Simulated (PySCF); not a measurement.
# Malononitrile (C3H2N2): electronic excitations at several levels of theory, part 2 of 2

PySCF 2.14.0. Atoms count from 0. The steps go on from the part before.

### 7 Ultraviolet spectrum: PBE0/aug-cc-pVTZ

Job settings and geometry (Å):

```
{"job": {"kind": "uv", "xc": "PBE0", "basis": "aug-cc-pVTZ"}, "charge": 0, "multiplicity": 1}
N     -2.288855     0.651179     0.181036
C     -1.238139     0.175527     0.114460
C      0.077948    -0.454730     0.034216
C      1.161029     0.497391    -0.203182
N      2.033758     1.230585    -0.391261
H      0.275221    -0.999498     0.972597
H      0.070882    -1.202464    -0.776406
```

Level: TDDFT PBE0/aug-cc-pVTZ, vertical, gas phase, core orbitals frozen in the response.

Standard output:

```text
coarse grid: 6624 points
cycle   1  E = -224.6998892785  dE =  6.718e-01  |g| = 6.046e-01  |ddm| = 6.106e+00
cycle   2  E = -224.2281197500  dE =  4.718e-01  |g| = 1.585e+00  |ddm| = 2.236e+00
cycle   3  E = -224.7909255918  dE = -5.628e-01  |g| = 5.662e-02  |ddm| = 1.598e+00
cycle   4  E = -224.7915847364  dE = -6.591e-04  |g| = 2.754e-02  |ddm| = 1.636e-01
cycle   5  E = -224.7917698852  dE = -1.851e-04  |g| = 1.850e-03  |ddm| = 4.532e-02
cycle   6  E = -224.7917704945  dE = -6.093e-07  |g| = 9.756e-04  |ddm| = 4.760e-03
final grid: 66352 points
cycle   7  E = -224.7879780842  dE = -3.391e-05  |g| = 3.893e-03  |ddm| = 2.489e-01
cycle   8  E = -224.7879790245  dE = -9.403e-07  |g| = 3.260e-03  |ddm| = 1.332e-02
cycle   9  E = -224.7879812424  dE = -2.218e-06  |g| = 1.307e-03  |ddm| = 6.420e-03
cycle  10  E = -224.7879815849  dE = -3.425e-07  |g| = 3.025e-04  |ddm| = 1.590e-03
cycle  11  E = -224.7879816030  dE = -1.808e-08  |g| = 6.265e-05  |ddm| = 3.922e-04
cycle  12  E = -224.7879816038  dE = -7.533e-10  |g| = 2.302e-05  |ddm| = 1.175e-04
converged SCF energy = -224.7879816038

Static polarisability (au): isotropic 43.143, principal 32.067 39.741 57.621

Singlet excitations
state   eV       nm        f      main configurations
  1   7.4209    167.1   0.00076   H->L 0.43, H->L+2 0.38
  2   7.6838    161.4   0.00000   H-3->L+2 0.23, H-1->L+1 0.23, H-3->L 0.20
  3   7.9094    156.8   0.00695   H-1->L 0.34, H-1->L+2 0.22, H->L+3 0.21
  4   7.9455    156.0   0.00554   H->L+1 0.42, H-2->L 0.21, H-2->L+2 0.17
  5   8.0069    154.8   0.00000   H-1->L+1 0.47, H-3->L 0.13, H-2->L+3 0.12
  6   8.0677    153.7   0.00062   H-2->L+1 0.44, H-1->L+3 0.37, H->L 0.11
  7   8.2753    149.8   0.01020   H->L+2 0.51, H->L 0.42
  8   8.5465    145.1   0.01557   H-1->L 0.55, H-1->L+2 0.34
  9   8.6838    142.8   0.00029   H-2->L 0.71, H-2->L+2 0.09, H->L+1 0.09
 10   8.8263    140.5   0.00000   H-3->L 0.62, H->L+4 0.21, H-3->L+2 0.15

Triplet excitations (Tamm-Dancoff, eV): 6.1534 6.1820 6.6565 6.7506
```

Wall time 22 s (1 thread of Intel Xeon Platinum 8488C, shared host); peak memory 0.85 GiB.

Key values: HOMO -10.06 eV, LUMO -0.81 eV; lowest singlet 7.42 eV.

### 8 TDDFT and polarisability: PBE0/def2-TZVPD

Settings changed since step 7:

```diff
@@ -1,2 +1,2 @@
-{"job": {"kind": "uv", "xc": "PBE0", "basis": "aug-cc-pVTZ"}, "charge": 0, "multiplicity": 1}
+{"job": {"kind": "uv", "xc": "PBE0", "basis": "def2-TZVPD"}, "charge": 0, "multiplicity": 1}
 N     -2.288855     0.651179     0.181036
```

With the program's defaults for keys left out, this is: TDDFT PBE0/def2-TZVPD, vertical, gas phase, core orbitals frozen in the response.

Standard output:

```text
coarse grid: 6624 points
cycle   1  E = -224.7106624110  dE =  6.720e-01  |g| = 6.096e-01  |ddm| = 2.618e+00
cycle   2  E = -224.2317694465  dE =  4.789e-01  |g| = 1.594e+00  |ddm| = 1.903e+00
cycle   3  E = -224.8028755906  dE = -5.711e-01  |g| = 5.595e-02  |ddm| = 1.046e+00
cycle   4  E = -224.8035182028  dE = -6.426e-04  |g| = 2.774e-02  |ddm| = 1.514e-01
cycle   5  E = -224.8037084510  dE = -1.902e-04  |g| = 1.858e-03  |ddm| = 3.089e-02
cycle   6  E = -224.8037090738  dE = -6.228e-07  |g| = 9.840e-04  |ddm| = 5.112e-03
final grid: 66352 points
cycle   7  E = -224.7932017755  dE = -2.865e-05  |g| = 3.748e-03  |ddm| = 1.221e-01
cycle   8  E = -224.7932025671  dE = -7.916e-07  |g| = 3.141e-03  |ddm| = 8.484e-03
cycle   9  E = -224.7932045858  dE = -2.019e-06  |g| = 1.362e-03  |ddm| = 3.261e-03
cycle  10  E = -224.7932049607  dE = -3.749e-07  |g| = 2.997e-04  |ddm| = 9.063e-04
cycle  11  E = -224.7932049784  dE = -1.767e-08  |g| = 6.629e-05  |ddm| = 2.351e-04
cycle  12  E = -224.7932049791  dE = -7.453e-10  |g| = 3.249e-05  |ddm| = 6.580e-05
cycle  13  E = -224.7932049793  dE = -2.016e-10  |g| = 9.868e-06  |ddm| = 2.440e-05
converged SCF energy = -224.7932049793

Static polarisability (au): isotropic 42.929, principal 31.896 39.564 57.327

Singlet excitations
state   eV       nm        f      main configurations
  1   7.4284    166.9   0.00082   H->L 0.60, H->L+2 0.21, H-3->L+4 0.08
  2   7.6900    161.2   0.00000   H-3->L 0.31, H-1->L+1 0.24, H->L+4 0.19
  3   7.9223    156.5   0.00661   H-1->L 0.45, H->L+3 0.22, H-3->L+1 0.17
  4   7.9624    155.7   0.00501   H->L+1 0.43, H-2->L 0.30, H-2->L+2 0.10
  5   8.0212    154.6   0.00000   H-1->L+1 0.49, H-3->L 0.19, H-2->L+3 0.13
  6   8.0835    153.4   0.00105   H-2->L+1 0.47, H-1->L+3 0.38, H->L 0.10
  7   8.3916    147.7   0.01028   H->L+2 0.70, H->L 0.26
  8   8.6575    143.2   0.01783   H-1->L+2 0.51, H-1->L 0.38
  9   8.7874    141.1   0.00006   H-2->L 0.58, H-2->L+2 0.15, H-1->L+4 0.12
 10   8.9167    139.0   0.00005   H-4->L 0.46, H-1->L+2 0.15, H-2->L+4 0.15

Triplet excitations (Tamm-Dancoff, eV): 6.1524 6.1807 6.6592 6.7526
```

Run time: 14 s. Hardware: 1 thread of Intel Xeon Platinum 8488C, shared host; peak memory 0.74 GiB.

In short: HOMO -10.06 eV, LUMO -0.70 eV; lowest singlet 7.43 eV.

### 9 Ultraviolet spectrum: PBE0/6-31+G*

Settings changed since step 8:

```diff
@@ -1,2 +1,2 @@
-{"job": {"kind": "uv", "xc": "PBE0", "basis": "def2-TZVPD"}, "charge": 0, "multiplicity": 1}
+{"job": {"kind": "uv", "xc": "PBE0", "basis": "6-31+G*"}, "charge": 0, "multiplicity": 1}
 N     -2.288855     0.651179     0.181036
```

Level: TDDFT PBE0/6-31+G*, vertical, gas phase, core orbitals frozen in the response.

Standard output:

```text
coarse grid: 6624 points
cycle   1  E = -224.6673576289  dE =  6.926e-01  |g| = 5.796e-01  |ddm| = 3.452e+00
cycle   2  E = -224.2145421740  dE =  4.528e-01  |g| = 1.530e+00  |ddm| = 1.887e+00
cycle   3  E = -224.7552781025  dE = -5.407e-01  |g| = 5.343e-02  |ddm| = 1.164e+00
cycle   4  E = -224.7559417730  dE = -6.637e-04  |g| = 2.123e-02  |ddm| = 1.211e-01
cycle   5  E = -224.7560636511  dE = -1.219e-04  |g| = 1.803e-03  |ddm| = 3.689e-02
cycle   6  E = -224.7560642825  dE = -6.314e-07  |g| = 6.915e-04  |ddm| = 4.136e-03
final grid: 66352 points
cycle   7  E = -224.7139372502  dE = -1.605e-05  |g| = 3.848e-03  |ddm| = 3.274e-02
cycle   8  E = -224.7139385424  dE = -1.292e-06  |g| = 3.376e-03  |ddm| = 7.871e-03
cycle   9  E = -224.7139411794  dE = -2.637e-06  |g| = 1.375e-03  |ddm| = 3.962e-03
cycle  10  E = -224.7139415868  dE = -4.074e-07  |g| = 1.968e-04  |ddm| = 1.071e-03
cycle  11  E = -224.7139415948  dE = -8.016e-09  |g| = 5.349e-05  |ddm| = 2.033e-04
cycle  12  E = -224.7139415953  dE = -4.206e-10  |g| = 3.547e-05  |ddm| = 7.307e-05
cycle  13  E = -224.7139415955  dE = -2.638e-10  |g| = 7.771e-06  |ddm| = 3.180e-05
converged SCF energy = -224.7139415955

Static polarisability (au): isotropic 39.032, principal 26.974 35.624 54.497

Singlet excitations
state   eV       nm        f      main configurations
  1   7.4870    165.6   0.00100   H->L 0.56, H->L+1 0.24, H-3->L+3 0.08
  2   7.7354    160.3   0.00000   H-3->L 0.31, H->L+3 0.20, H-1->L+2 0.20
  3   8.0087    154.8   0.01113   H-1->L 0.43, H->L+4 0.20, H-3->L+2 0.17
  4   8.0539    153.9   0.00580   H->L+2 0.41, H-2->L 0.28, H-2->L+1 0.12
  5   8.1112    152.9   0.00000   H-1->L+2 0.54, H-3->L 0.14, H-2->L+4 0.14
  6   8.1895    151.4   0.00099   H-2->L+2 0.47, H-1->L+4 0.37, H->L 0.11
  7   8.4089    147.4   0.01516   H->L+1 0.66, H->L 0.28
  8   8.6689    143.0   0.01466   H-1->L+1 0.51, H-1->L 0.39
  9   8.8226    140.5   0.00083   H-2->L 0.59, H-2->L+1 0.20, H-1->L+3 0.12
 10   8.9338    138.8   0.00000   H-3->L 0.51, H->L+3 0.26, H-3->L+1 0.21

Triplet excitations (Tamm-Dancoff, eV): 6.1903 6.2152 6.7175 6.8236
```

Wall time 4.8 s (1 thread of Intel Xeon Platinum 8488C, shared host); peak memory 0.44 GiB.

Key values: HOMO -10.06 eV, LUMO -0.64 eV; lowest singlet 7.49 eV.

### 10 Run by run: electronic excitations

Excitations and ground-state properties, with basis size and wall time:

```tsv
run	lowest singlet (eV)	brightest (eV)	f	gap (eV)	α (Å³)	μ (D)	functions	time
PBE0/6-31G*	7.53	9.27	0.015	9.61	5.02	3.72	74	3.4 s
PBE0/def2-SVP	7.56	9.24	0.019	9.63	5.05	3.70	80	3.7 s
PBE0/def2-TZVP	7.46	8.88	0.007	9.50	5.92	3.86	167	9.9 s
PBE0/aug-cc-pVDZ	7.44	8.55	0.015	9.25	6.34	3.87	133	7.5 s
PBE0/aug-cc-pVTZ	7.42	8.55	0.016	9.25	6.39	3.87	276	22 s
PBE0/def2-TZVPD	7.43	8.66	0.018	9.36	6.36	3.86	203	14 s
PBE0/6-31+G*	7.49	8.41	0.015	9.43	5.78	3.90	94	4.8 s
```

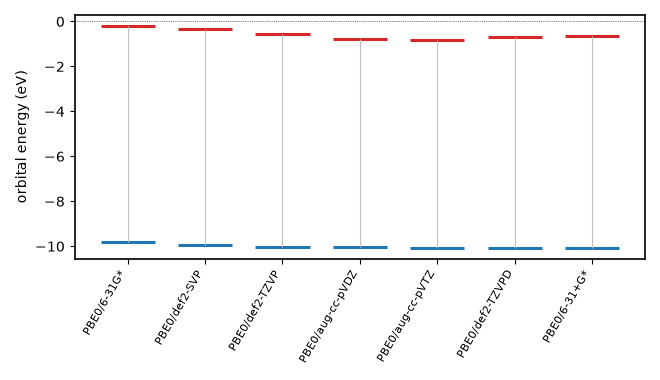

HOMO (blue) and LUMO (red) run by run.

Measured dipole: 3.73 D (gas; NIST CCCBDB Release 22 (SRD 101), experimental dipoles).

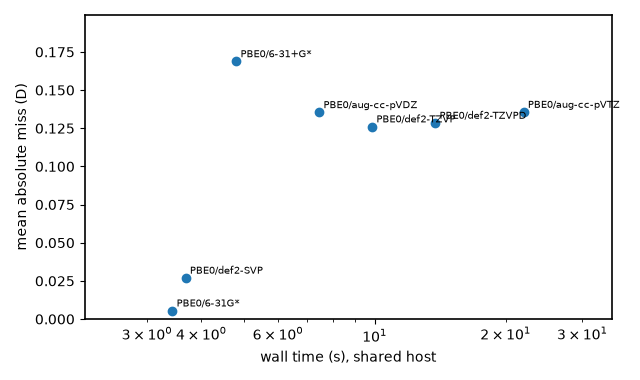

Cost against miss for the measured dipole.

Measured polarisability: 5.79 Å³ (gas; NIST CCCBDB Release 22 (SRD 101), experimental polarizabilities).

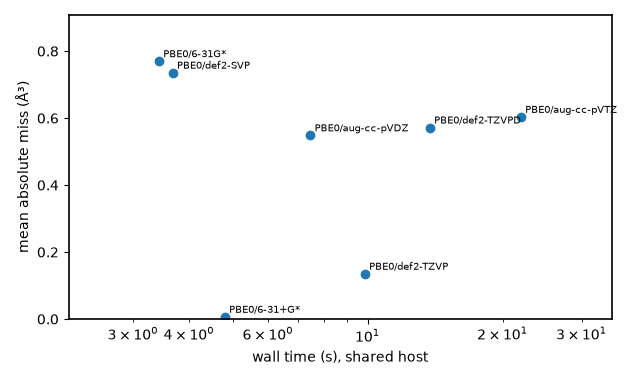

Cost against miss for the measured polarisability.

### 11 What came out

This closing draws on all 2 parts.

```
                                quantity                         value
                             point group                           C2v
    rotational constants (main isotopes)         21.18, 2.92, 2.61 GHz
            lowest singlet (PBE0/6-31G*)   7.53 eV (165 nm), f = 0.002
brightest single state of those computed  state 10, 9.27 eV, f = 0.015
                          lowest triplet                       6.19 eV
             range of the lowest singlet               7.42 to 7.56 eV
```

**Reading.** Single values in the summary come from the first run of each kind that ended normally (PBE0/6-31G*), which need not be the best level. The start was shaken at random, so part of the energy gained undoes that. Relaxing lowered the energy by 1.830 eV in 8 steps; the close pair that moved most is C2–C3, from 1.607 to 1.461 Å. No frequency check was run at this level, so the end point may be a saddle. The lowest singlet, at 7.53 eV, is HOMO→LUMO 0.79, HOMO−3→LUMO+3 0.10 and is weak; of the 10 states computed, the strongest absorption comes from state 10 at 9.27 eV (the last computed, so partners may be missing). The lowest triplet lies 1.33 eV below the lowest singlet (triplets in Tamm-Dancoff, singlets in full TDDFT). The basis of PBE0/6-31G* has no diffuse functions, so Rydberg states are missing and the high states are unreliable. The dipole moment, 3.72 D, compares with 3.73 D measured (one conformer here). The polarisability is 13 % below the measured 5.79 Å³. The lowest singlet runs from 7.42 eV (PBE0/aug-cc-pVTZ) to 7.56 eV (PBE0/def2-SVP), while the orbital gap spans 9.25 to 9.63 eV. The lowest state need not be the same one in every run. For the measured dipole, PBE0/6-31G* misses least (0.01 D, 3.4 s) and PBE0/6-31+G* most (0.17 D, 4.8 s). For the measured polarisability, PBE0/6-31+G* misses least (0.01 Å³, 4.8 s) and PBE0/6-31G* most (0.77 Å³, 3.4 s). One molecule ranks no method: errors cancel, and vibration and temperature are missing from all runs.
